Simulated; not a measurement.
# Carriers in MoS2

Wanted: the gap, valleys, effective masses and constant-relaxation-time transport of MoS2.

Program: an electronic-structure code. Level of theory: DFT PBEsol, scalar-relativistic, plane waves, PAW; PAW set soft_1. Results are calculated unless marked as measured.

**1. Set-up**

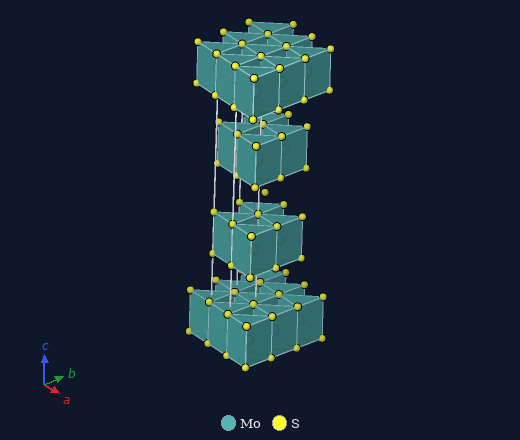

The starting structure, seen slightly off an axis (molybdenum teal, sulfur yellow). 2×2×1 cells are drawn. This picture shows the conventional cell, with its axes. Bonds to atoms that aren't drawn are left out. Some periodic images of atoms are drawn too.

**2. A first look on a coarse mesh**

A cheap first run: it tells metal from semiconductor and sets the mesh and the occupations of what follows.

The input, input.yaml:

```yaml
crystal:
  lattice:
    - [1.58, 0.9122134253, 6.15]
    - [-1.58, 0.9122134253, 6.15]
    - [0.0, -1.8244268506, 6.15]
  atoms:
    - { symbol: Mo, position: [0.0, 0.0, 0.0] }
    - { symbol: S, position: [0.25, 0.25, 0.25] }
    - { symbol: S, position: [0.417, 0.417, 0.417] }
kpoints:
  mp_grid: { grid: [6, 6, 6] }
hamiltonian:
  xc: pbesol
  pseudopotentials: { kind: paw, paw: { folder: soft_1 }, xc_functional: pbe }
scf:
  occupations: { method: gaussian, width: 0.1 }
output:
  forces: true
  stress: true
  eigenvalues: true
```

On the command line:

```bash
$ dft run input.yaml --threads 8 --pin off --max-ram 16384MiB --backend cpu --events-out ev --progress --plain --runs-dir out
```

Numbers of over 12 decimals in the logs are rounded to 6 here.

Log:

```text
basis.fft_grid_basis auto: the FFT boxes are laid along the combinations [[1, 0, -1], [0, 1, -1], [0, 0, 1]] of the cell's own vectors, 3.160, 3.160 and 6.415 Å long. The dense box has 24×24×45 points. Along the cell's own vectors, as sized, it would have 45×45×45, 3.52 times as many. Of the 6 symmetry operations that the crystal satisfies within crystal.symmetry.tolerance (time reversal apart; of a slab, those that  [...]
Engine: dft, aarch64-unknown-linux-gnu
Pseudopotentials: kind: paw
Pseudopotential: Mo, paw, valence charge 14, recommended cutoff 420 eV (normal), soft_1/Mo.paw
Pseudopotential: S, paw, valence charge 6, recommended cutoff 420 eV (normal), soft_1/S.paw
Functional definition: PBEsol
  exchange = pbesol_x
  correlation = pbesol_c
Crystal: 3 atoms, lattice volume = 53.184 Å³
Basis set: ecut = 420 eV, 1011 PW (Γ), FFT grids on a1−a3, a2−a3, a3, exchange–correlation on 48×48×90 points (8 copies of the dense FFT grid, shifted against one another)
Bands: 17, of which v1, the nominal top of the filled ones, is band 13 counted from 1 (12 counted from 0)
Symmetry: 6 space group operations
Space group: R3m (ITA 160), of the structure as read, at distance tolerance 3.8e-5 Å
k-points: 32 of 216 (time reversal used)
Non-local potential: Mo, projectors of the file, l = 0: 3, l = 1: 2, l = 2: 2, l = 3: 1
Non-local potential: S, projectors of the file, l = 0: 2, l = 1: 2, l = 2: 1
PAW form: soft (Blöchl's): semilocal exchange-correlation on the pseudo side does not see the compensation charge
PAW frozen core: Mo, regenerated for the run's functional, and the local potential with it (the file was generated under x = pbe(κ = 0.804, μ = 0.219515), c = pbe(β = 0.066725))
PAW frozen core: S, regenerated for the run's functional, and the local potential with it (the file was generated under x = pbe(κ = 0.804, μ = 0.219515), c = pbe(β = 0.066725))
PAW one-centre angular grid: Mo, 590 points (default); XC on 64 Gauss nodes
PAW one-centre angular grid: S, 110 points (default); XC on 64 Gauss nodes
Initial density: superposition of atomic densities (chi_scale 0.1, normalization cell, long waves kept (reshape's long-wave potential 0.07 eV rms))
Initial wavefunctions: pseudopotential atomic-orbital guess
Functional: x = pbesol(κ = 0.804, μ = 0.123457), c = pbesol(β = 0.046)
SCF iter   1: F=—  HF=-6671.000477 eV  |F-HF|=—  |Δ(HF+E_count)|=         —  Δρ=6.06e-2  dr2=2.42e0  ethr=3.10e-3  ⟨swp⟩=6.2  Hψ=3258  notcnv=0
preconditioner: auto → none  [insulator: Δε(μ)=0.682 eV  Ē_g=8.645 eV  σ=0.100 eV  W_gap=1.00  n_scr=16 (ndim 8)  ℏωp=21.6 eV  f_vac=0.001  D(μ)=0.00/eV (n_scr^D=0)  ε∞_Penn≈7.2]
SCF iter   2: F=—  HF=-6670.295938 eV  |F-HF|=—  |Δ(HF+E_count)|=   7.05e-1  Δρ=2.53e-2  dr2=5.97e-1  ethr=3.10e-3  ⟨swp⟩=3.0  Hψ=1398  notcnv=0
SCF iter   3: F=—  HF=-6670.209706 eV  |F-HF|=—  |Δ(HF+E_count)|=   8.62e-2  Δρ=1.33e-2  dr2=8.49e-2  ethr=2.30e-3  ⟨swp⟩=2.4  Hψ=815  notcnv=0
SCF iter   4: F=—  HF=-6670.195623 eV  |F-HF|=—  |Δ(HF+E_count)|=   1.41e-2  Δρ=4.21e-3  dr2=1.17e-2  ethr=3.27e-4  ⟨swp⟩=1.6  Hψ=725  notcnv=0
SCF iter   5: F=—  HF=-6670.193513 eV  |F-HF|=—  |Δ(HF+E_count)|=   2.11e-3  Δρ=5.86e-4  dr2=1.85e-4  ethr=4.48e-5  ⟨swp⟩=2.2  Hψ=759  notcnv=0
SCF iter   6: F=—  HF=-6670.193495 eV  |F-HF|=—  |Δ(HF+E_count)|=   1.77e-5  Δρ=9.18e-5  dr2=6.90e-6  ethr=7.13e-7  ⟨swp⟩=2.4  Hψ=917  notcnv=0
SCF iter   7: F=—  HF=-6670.193495 eV  |F-HF|=—  |Δ(HF+E_count)|=   3.60e-7  Δρ=1.77e-5  dr2=1.71e-7  ethr=2.65e-8  ⟨swp⟩=2.1  Hψ=826  notcnv=0
SCF iter   8: F=-6670.193495 eV  HF=-6670.193495 eV  |F-HF|=5.13e-9  |Δ(HF+E_count)|=   4.78e-9  Δρ=2.94e-6  dr2=6.79e-9  ethr=3.85e-10  ⟨swp⟩=7.7  Hψ=2937  notcnv=0
SCF 1 converged in 8 iterations: F = -6670.193495 eV  dr2 = 6.79e-9
  greatest PAW one-centre occupation: 0.999 electrons in one spin orbital (limit 2), on the Mo atom at site 0 (counted from 0), in its partial waves of l = 0
SCF converged after 8 iterations
Free energy (F): -6670.193495 eV
Harris-Foulkes:  -6670.193495 eV  (|F-HF|=5.13e-9)
Internal energy: -6670.193495 eV  (E = F + TS)
E sigma→0 (E₀):  -6670.193495 eV
Fermi energy:    11.441717 eV
--- Per-component energies (eV) ---
  E_band       = -156.224595
  E_kinetic    = 635.144137
  E_local      = -1986.235979  (includes V_loc(G=0)·N_el)
  E_nonlocal   = 219.186360
  E_hartree    = 770.587417
  E_xc         = -352.141280
  E_vxc        = -385.602047  (∫ρ·V_xc dr)
  E_paw        = -4338.664791  (= ΣΔE_a)
  E_vpaw       = -179.889654  (= ΣTr[D̂ρ^β])
  E_aug_tail   = 0.000040  (compensation charges beyond the density's cutoff)
  E_ewald      = -1618.402598
  E_core_change = 0.333199  (= ΣΔE_core)
  E_smearing   = -0.000000  (= −TS)
  E_closure    = 0.000000  (closes the sum)
  Σ components = -6670.193495   (vs F -6670.193495, Δ=0.00e0)
--- Forces (eV/Å), atoms counted from 1 ---
  atom   1  Mo    -0.00000000    -0.00000000     0.08562236
  atom   2  S      0.00000000    -0.00000000    -0.26692582
  atom   3  S     -0.00000000     0.00000000     0.18130443
  max |Σ_I F_I| component: 9.82e-7 eV/Å
--- Stress (GPa, compression-positive) ---
       -0.654912       0.000000       0.000000
        0.000000      -0.654912       0.000000
        0.000000       0.000000       2.360907
  P = ⅓ Tr σ = 0.3504 GPa (3.504 kbar)
--- Band table (eV; the first three rows and the last of 32) ---
  k-point 0: bands = [... 9 lower, 8.6498, 8.6498, 9.7366, 9.7975, 13.0150, 13.0150, 13.4555, 13.4555]
  k-point 1: bands = [... 9 lower, 7.9381, 8.0776, 9.6376, 9.8819, 12.4557, 13.0530, 13.0727, 13.6255]
  k-point 2: bands = [... 9 lower, 7.2474, 8.8690, 8.9323, 9.1852, 12.4072, 12.5944, 14.0525, 14.3160]
  k-point 31: bands = [... 9 lower, 7.4914, 8.6769, 8.6769, 11.0067, 13.1119, 13.1119, 13.3202, 13.3202]
```

Run time: 0.53 s. Hardware: 8 threads of Arm Neoverse V2, shared host; peak memory 0.36 GiB; 3 s of CPU time.

The column dr2 measures how far the density is from self-consistency, as an energy; F and HF (Harris–Foulkes) agree once it is small.

This step gave:

```yaml
free_energy: -6670.1935 eV
pressure: 0.3504 GPa
energy_per_atom: -2223.3978 eV
volume_per_atom: 17.73 Å³/atom
vbm_k: -0.5, -0.5, -0.5
cbm_k: 0, 0.1667, -0.1667
gap_on_the_ground_state_mesh: 0.8971 eV
direct_gap_on_the_ground_state_mesh: 1.708 eV
```

Force by atom:

```
atom  x (eV/Å)  y (eV/Å)  z (eV/Å)   size
 Mo1     0.000     0.000     0.086  0.086
  S2     0.000     0.000    -0.267  0.267
  S3     0.000     0.000     0.181  0.181
```

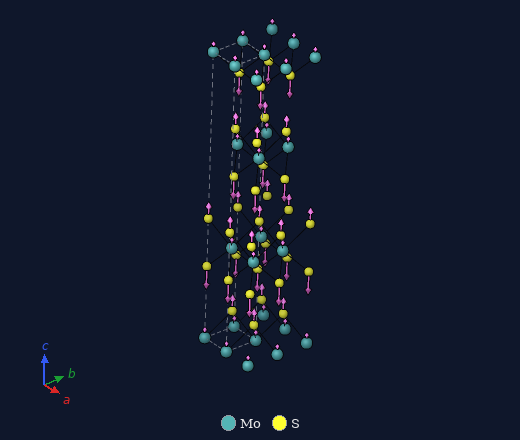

Force as arrows, the longest 0.267 eV/Å. Bonds to atoms that aren't drawn are left out. 2×2×1 conventional cells are drawn. Some periodic images of atoms are drawn too.

The cell starts near rest (0.4 GPa), and the mesh shows a gap of 0.90 eV.

**3. Relaxation**

Gaps and masses hang on the geometry, which is therefore relaxed at this level first.

input.yaml, the sections that differ from step 2:

```yaml
kpoints:
  mp_grid: { grid: [9, 9, 9] }
scf:
  occupations: { method: gaussian, width: 0.02 }
output:
  forces: true
  stress: true
  eigenvalues: true
  write_density: true
  write_potential: true
  elf: true
  volumetric_format: npy
relax:
  adjacent_minimum: "off"
  f_tol: 0.005
  max_steps: 80
  cell: { stress_tol: 0.05 }
# crystal, hamiltonian: as in step 2
```

Log:

```text
[...]
Crystal: 3 atoms, lattice volume = 53.184 Å³
Basis set: ecut = 420 eV, 1011 PW (Γ), FFT grids on a1−a2, a2, −a2+a3, exchange–correlation on 48×90×48 points (8 copies of the dense FFT grid, shifted against one another)
Bands: 17, of which v1, the nominal top of the filled ones, is band 13 counted from 1 (12 counted from 0)
Symmetry: 6 space group operations
[...]
k-points: 85 of 729 (time reversal used)
[...]
SCF iter   1: F=—  HF=-6671.001307 eV  |F-HF|=—  |Δ(HF+E_count)|=         —  Δρ=6.07e-2  dr2=2.42e0  ethr=3.10e-3  ⟨swp⟩=6.4  Hψ=8868  notcnv=0
[...]
SCF iter   8: F=-6670.193832 eV  HF=-6670.193832 eV  |F-HF|=3.05e-9  |Δ(HF+E_count)|=   1.67e-8  Δρ=2.43e-6  dr2=4.24e-9  ethr=3.85e-10  ⟨swp⟩=12.3  Hψ=11843  notcnv=0
SCF 1 converged in 8 iterations: F = -6670.193832 eV  dr2 = 4.24e-9
[...]
relax step   1: F+E_penalty+E_count = -6670.19383228 eV  Δ(F+E_penalty+E_count) = +0.000e0 eV  max|allowed force component| = 2.613e-1 eV/Å  Δτ_max = 0.0000 Å  P = +0.356 GPa  Ω = 53.184 Å³  (8 SCF iters, dr2 threshold 1.00e-7 eV, accepted)
Crystal: 3 atoms, lattice volume = 52.102 Å³
Basis set: ecut = 420 eV, 999 PW (Γ), FFT grids on a1−a2, a2, −a2+a3, exchange–correlation on 48×90×48 points (8 copies of the dense FFT grid, shifted against one another)
[...]
iter 1 solved again at ethr=5.00e-5 eV; its pass at ethr=3.10e-3 eV (dr2=1.30e-2 eV) is discarded
[...]
SCF iter   7: F=-6670.188198 eV  HF=-6670.188198 eV  |F-HF|=8.89e-8  |Δ(HF+E_count)|=   2.02e-7  Δρ=2.53e-5  dr2=1.92e-7  ethr=1.15e-9  ⟨swp⟩=10.6  Hψ=12727  notcnv=0
SCF 2 converged in 7 iterations: F = -6670.188198 eV  dr2 = 1.92e-7
relax step   2: F+E_penalty+E_count = -6670.18819777 eV  Δ(F+E_penalty+E_count) = +5.635e-3 eV  max|allowed force component| = 2.575e-1 eV/Å  Δτ_max = 0.0278 Å  P = +0.651 GPa  Ω = 52.102 Å³  energy of the carried Pulay correction = +2.085e-4 eV  (7 SCF iters, dr2 threshold 3.00e-7 eV, rejected (line search))
Crystal: 3 atoms, lattice volume = 53.120 Å³
[...]
SCF iter  10: F=-6670.199249 eV  HF=-6670.199249 eV  |F-HF|=1.82e-12  |Δ(HF+E_count)|=  2.27e-11  Δρ=1.61e-7  dr2=1.00e-11  ethr=1.00e-12  ⟨swp⟩=8.0  Hψ=7851  notcnv=0
SCF 3 converged in 10 iterations: F = -6670.199249 eV  dr2 = 1.00e-11
relax step   3: F+E_penalty+E_count = -6670.19924936 eV  Δ(F+E_penalty+E_count) = -5.417e-3 eV  max|allowed force component| = 1.627e-2 eV/Å  Δτ_max = 0.0064 Å  P = -0.133 GPa  Ω = 53.120 Å³  energy of the carried Pulay correction = +1.226e-5 eV  (10 SCF iters, accepted)
[...]
relax step   4: F+E_penalty+E_count = -6670.19978647 eV  Δ(F+E_penalty+E_count) = -5.371e-4 eV  max|allowed force component| = 3.190e-3 eV/Å  Δτ_max = 0.0098 Å  P = +0.102 GPa  Ω = 53.350 Å³  energy of the carried Pulay correction = -3.161e-5 eV  (6 SCF iters, dr2 threshold 1.95e-7 eV, accepted)
[...]
relax step   5: F+E_penalty+E_count = -6670.19988666 eV  Δ(F+E_penalty+E_count) = -1.002e-4 eV  max|allowed force component| = 8.849e-3 eV/Å  Δτ_max = 0.0097 Å  P = -0.075 GPa  Ω = 53.732 Å³  energy of the carried Pulay correction = -1.041e-4 eV  (7 SCF iters, dr2 threshold 4.30e-8 eV, accepted)
[...]
relax step   6: F+E_penalty+E_count = -6670.19989332 eV  Δ(F+E_penalty+E_count) = -6.658e-6 eV  max|allowed force component| = 1.424e-4 eV/Å  Δτ_max = 0.0013 Å  P = +0.001 GPa  Ω = 53.751 Å³  energy of the carried Pulay correction = -1.075e-4 eV  (5 SCF iters, dr2 threshold 1.63e-8 eV, accepted)
[...]
SCF iter   1: F=—  HF=-6670.199985 eV  |F-HF|=—  |Δ(HF+E_count)|=         —  Δρ=5.70e-5  dr2=9.44e-8  ethr=1.50e-6  ⟨swp⟩=3.2  Hψ=12852  notcnv=0
eigensolver tolerance schedule: the retry pair's looser diagonalisation over-reported the residual by 4130.79 of it (diagonalisation noise at an unbounded share of the residual, at the tolerance the schedule requests for it); recorded, not acted on — ethr = c·dr2/N_el stays at c = 1.0e-1
[...]
SCF iter   2: F=—  HF=-6670.199999 eV  |F-HF|=—  |Δ(HF+E_count)|=   1.40e-5  Δρ=2.86e-5  dr2=5.58e-8  ethr=3.63e-10  ⟨swp⟩=3.9  Hψ=3494  notcnv=0
[...]
SCF iter   7: F=-6670.200001 eV  HF=-6670.200001 eV  |F-HF|=8.55e-11  |Δ(HF+E_count)|=   2.35e-9  Δρ=2.57e-7  dr2=1.06e-11  ethr=1.00e-12  ⟨swp⟩=6.4  Hψ=8992  notcnv=0
SCF 7 converged in 7 iterations: F = -6670.200001 eV  dr2 = 1.06e-11
relax step   7: F+E_penalty+E_count = -6670.20000142 eV  Δ(F+E_penalty+E_count) = -1.081e-4 eV  max|allowed force component| = 1.027e-4 eV/Å  Δτ_max = 0.0000 Å  P = +0.002 GPa  Ω = 53.751 Å³  stress off target by 7.48e-3 GPa  SCF on the basis re-selected at this cell (its energy is not comparable with the rows above)  (7 SCF iters)
basis re-selected at this cell: Δ(F+E_penalty+E_count) = -1.081e-4 eV, ΔP = +0.001 GPa vs the last step (what re-selecting the basis moved, of the pressure what is left beyond the Pulay correction that the steps carried, after the strain that the cell walked since its last selection, with what the two solves' SCF thresholds leave and, on support functions, any second-order correction that the steps lacked; it is no m [...]
SCF converged after 7 iterations
Free energy (F): -6670.200001 eV
[...]
Internal energy: -6670.200001 eV  (E = F + TS)
E sigma→0 (E₀):  -6670.200001 eV
Fermi energy:    11.206935 eV
[...]
--- Forces (eV/Å), atoms counted from 1 ---
  atom   1  Mo    -0.00000000     0.00000000    -0.00006786
  atom   2  S      0.00000000    -0.00000000     0.00010274
  atom   3  S      0.00000000     0.00000000    -0.00003470
  max |Σ_I F_I| component: 1.83e-7 eV/Å
--- Stress (GPa, compression-positive) ---
       -0.000818       0.000000      -0.000000
        0.000000      -0.000818      -0.000000
       -0.000000      -0.000000       0.007483
  P = ⅓ Tr σ = 0.0019 GPa (0.019 kbar)
--- Band table (eV; the first three rows and the last of 85) ---
  k-point 0: bands = [... 9 lower, 8.5753, 8.5753, 9.3500, 9.5153, 12.8944, 12.8944, 13.2626, 13.2626]
  k-point 1: bands = [... 9 lower, 7.8737, 8.2804, 9.4501, 9.6928, 12.6572, 12.7919, 13.0537, 13.2108]
  k-point 2: bands = [... 9 lower, 7.6837, 8.1709, 9.2036, 9.3618, 11.9958, 12.6714, 13.1940, 13.7740]
  k-point 84: bands = [... 9 lower, 7.6244, 8.3045, 8.7051, 10.3620, 12.7260, 12.9382, 12.9449, 13.2958]
--- Relaxed structure (6 steps of the walk, 5 accepted, 1 SCFs on fresh bases) ---
  F+E_penalty+E_count = -6670.20000142 eV   max|allowed force component| = 1.027e-4 eV/Å   (the final SCF, on the basis selected at the relaxed cell)
  cell:  # Å, volume = 53.7506 Å³
    - [1.571598, 0.907362, 6.282169]
    - [-1.571598, 0.907362, 6.282169]
    - [0, -1.814725, 6.282169]
  atoms:
    - { symbol: Mo, position: [0.000101398, 0.000101398, 0.000101398] }
    - { symbol: S, position: [0.250774, 0.250774, 0.250774] }
    - { symbol: S, position: [0.416125, 0.416125, 0.416125] }
```

Elapsed: 8.5 s, on 8 threads; peak memory 0.51 GiB.

Relaxation path:

```
step  energy less that of the first step (eV)  largest force component (eV/Å)  pressure (GPa)  volume (Å³)
   1                                   0.0000                          0.2613            0.36        53.18
   2                                   0.0056                          0.2575            0.65        52.10
   3                                  -0.0054                          0.0163           -0.13        53.12
   4                                  -0.0060                          0.0032            0.10        53.35
   5                                  -0.0061                          0.0088           -0.08        53.73
   6                                  -0.0061                          0.0001            0.00        53.75
  7*                                  -0.0062                          0.0001            0.00        53.75
```

Relaxation steps marked * repeat the geometry before them on a plane-wave basis chosen anew for their cell, so energy and pressure can jump there. Relaxation step 2 was tried and not accepted.

Forces are held to the 6 operations that the run works with; a distortion that breaks them can't arise in this run.

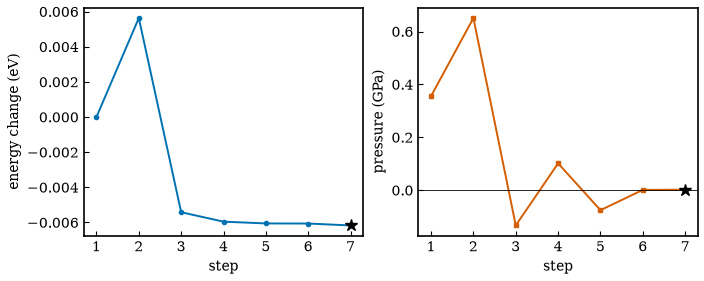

Energy and pressure along the relaxation. Stars mark steps on a basis chosen anew.

```
conventional cell, symmetrised  before   after  change
                         a (Å)   3.160   3.143  -0.5 %
                         b (Å)   3.160   3.143  -0.5 %
                         c (Å)  18.450  18.847  +2.1 %
              volume (Å³/atom)   17.73   17.92  +1.1 %
```

The atoms that moved most (Å, as changes of fractional coordinates times the final cell):

```
atom     dx     dy      dz  length
  S3  0.000  0.000  -0.016   0.016
  S2  0.000  0.000   0.015   0.015
```

The relaxed structure:

```xyz
3
Lattice="1.5716 0.9074 6.2822 -1.5716 0.9074 6.2822 0.0000 -1.8147 6.2822" Properties=species:S:1:pos:R:3 pbc="T T T"
Mo    0.0000    0.0000    0.0019
S     0.0000    0.0000    4.7262
S     0.0000    0.0000    7.8425
```

Numbers from this step:

```
free energy                         : -6670.2000 eV
pressure                            : 0.001949 GPa
energy per atom                     : -2223.4000 eV
volume per atom                     : 17.92 Å³/atom
VBM k                               : 0.4444, 0.4444, 0.4444
CBM k                               : 0, 0.1111, -0.2222
gap on the ground-state mesh        : 1.102 eV
direct gap on the ground-state mesh : 1.795 eV
```

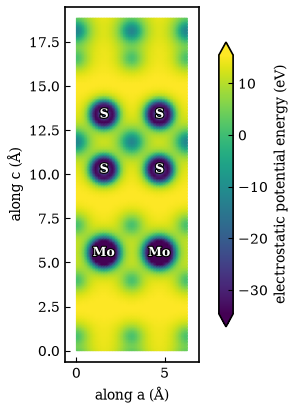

Electrostatic potential energy in the ac plane of the conventional cell at fractional y = 0.000, with atoms of Mo and S within 0.2 Å of it. With pseudopotentials it is smooth inside the atoms' cores, unlike the true potential. The map starts off the cell's origin, so that atoms lie inside it.

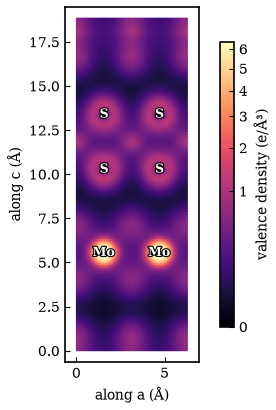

Valence density in the ac plane of the conventional cell at fractional y = 0.000, with atoms of Mo and S within 0.2 Å of it. It is the smooth field of the valence electrons, not physical close to the nuclei. The map starts off the cell's origin, so that atoms lie inside it. The colour scale is stretched toward low values.

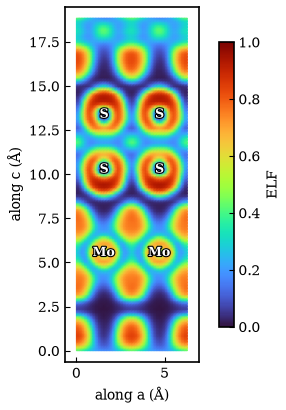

ELF in the ac plane of the conventional cell at fractional y = 0.000, with atoms of Mo and S within 0.2 Å of it. It is the smooth field of the valence electrons, not physical close to the nuclei. The map starts off the cell's origin, so that atoms lie inside it.

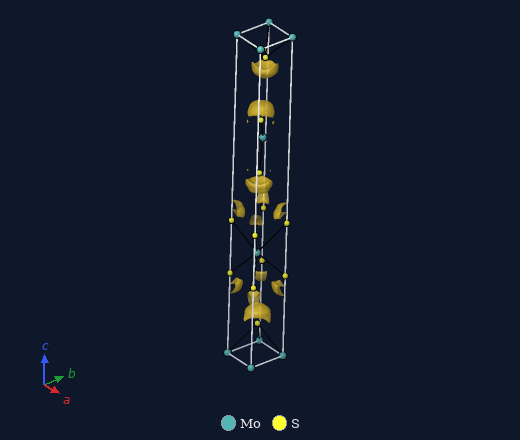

Surface of ELF = 0.85. Bonds to atoms that aren't drawn are left out.

The relaxation ends with a largest force component of 1.0e-4 eV/Å and a pressure of 0.00 GPa.

**4. Tighter thresholds**

The runs that follow take small differences, which need a base closer to rest than an ordinary relaxation gives.

The input, input.yaml:

```yaml
crystal:
  lattice:
    - [1.5715978785, 0.9073624582, 6.2821694832]
    - [-1.5715978785, 0.9073624582, 6.2821694832]
    - [0.0, -1.8147249164, 6.2821694832]
  atoms:
    - { symbol: Mo, position: [0.0001013984, 0.0001013984, 0.0001013984] }
    - { symbol: S, position: [0.2507737241, 0.2507737241, 0.2507737241] }
    - { symbol: S, position: [0.4161248774, 0.4161248774, 0.4161248774] }
kpoints:
  mp_grid: { grid: [9, 9, 9] }
hamiltonian:
  xc: pbesol
  pseudopotentials: { kind: paw, paw: { folder: soft_1 }, xc_functional: pbe }
scf:
  occupations: { method: fixed }
output:
  forces: true
  stress: true
  eigenvalues: true
relax:
  adjacent_minimum: "off"
  f_tol: 0.001
  max_steps: 60
  cell: { stress_tol: 0.01 }
```

Log:

```text
[...]
Crystal: 3 atoms, lattice volume = 53.751 Å³
Basis set: ecut = 420 eV, 1029 PW (Γ), FFT grids on a1−a3, a2−a3, a3, exchange–correlation on 48×48×90 points (8 copies of the dense FFT grid, shifted against one another)
Bands: 17, of which v1, the nominal top of the filled ones, is band 13 counted from 1 (12 counted from 0)
Symmetry: 6 space group operations
[...]
--- Relaxed structure (1 steps of the walk, 1 accepted, 1 SCFs on fresh bases) ---
[...]
cell:  # Å, volume = 53.7506 Å³
    - [1.571598, 0.907362, 6.2821694832]
    - [-1.571598, 0.907362, 6.2821694832]
    - [0.0, -1.814725, 6.2821694832]
  atoms:
    - { symbol: Mo, position: [0.0001013984, 0.0001013984, 0.0001013984] }
    - { symbol: S, position: [0.2507737241, 0.2507737241, 0.2507737241] }
    - { symbol: S, position: [0.416125, 0.416125, 0.416125] }
[key lines of the parts left out:]
SCF converged after 10 iterations
Free energy (F): -6670.200001 eV
Fermi energy:    10.656474 eV
P = ⅓ Tr σ = 0.0020 GPa (0.020 kbar)
```

Elapsed: 2.7 s, on 8 threads; peak memory 0.48 GiB.

Little changed from the start: no atom moved by 0.005 Å and no cell edge by 0.1 %.

This step gave:

```yaml
pressure: 0.001951 GPa
```

(Part 1 of 3 ends here.)

[Launcher and loader lines and one remark on files are left out of these logs.]

[Logs are printed without paths, hosts, clocks, repeated set-up lines and the standing remarks that a program may print on its own settings, such as how far it seeks lower states.]

[Hosts, paths, dates, database ids (printed as entryN), source tags and the programs' standing remarks are cut or masked in the printed files.]
